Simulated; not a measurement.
# Where the states of Al₂ZnS₄ bilayer lie

Al₂ZnS₄ bilayer; a = 3.696 Å in the plane. Calculated with the r²SCAN functional (a plane-wave cutoff of 500 eV and 12 × 12 × 1 k-points). The curves are smoothed (Gaussian, σ = 0.1 eV). Zero is the top of the valence band. Much of the empty weight without a curve is what the projection leaves unassigned; the run counts them as Zn 4p, though other empty shells have a part in them.

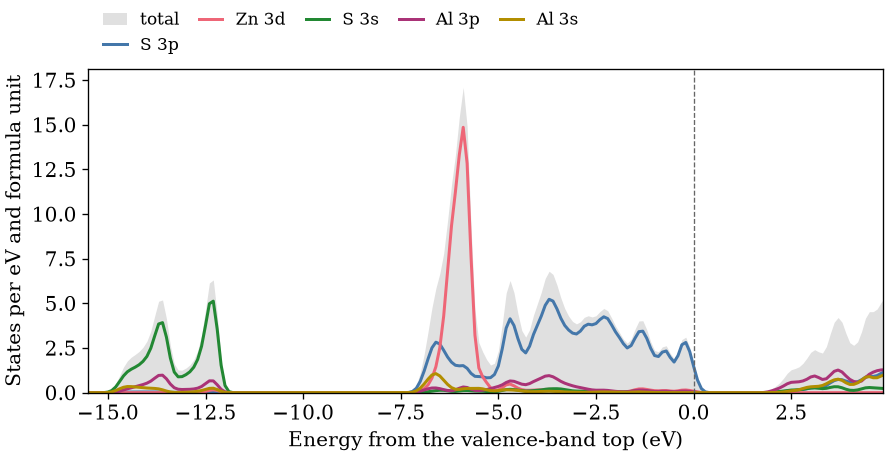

At the top of the valence band, within 1 eV of its edge, the states are mainly S 3p (90 %). The gap is 2.0 eV wide. Two groups of filled states stand apart in the plot, 4.9 eV from each other: 34 electrons per formula unit between −7.1 and 0.0 eV (S 3p leads) and 8 electrons per formula unit between −14.9 and −12.0 eV (S 3s leads).

r²SCAN puts filled localised shells such as Zn 3d too high; measured ones lie deeper as a rule. r²SCAN as a rule gives too small a gap.

Run time: 39 s on 4 threads of Arm Neoverse V2, shared host (SCF, states at listed k-points, fields at the nuclei and DOS, r2SCAN, Al2ZnS4, 14 atoms, k-mesh 12×12×1, cutoff 500 eV).
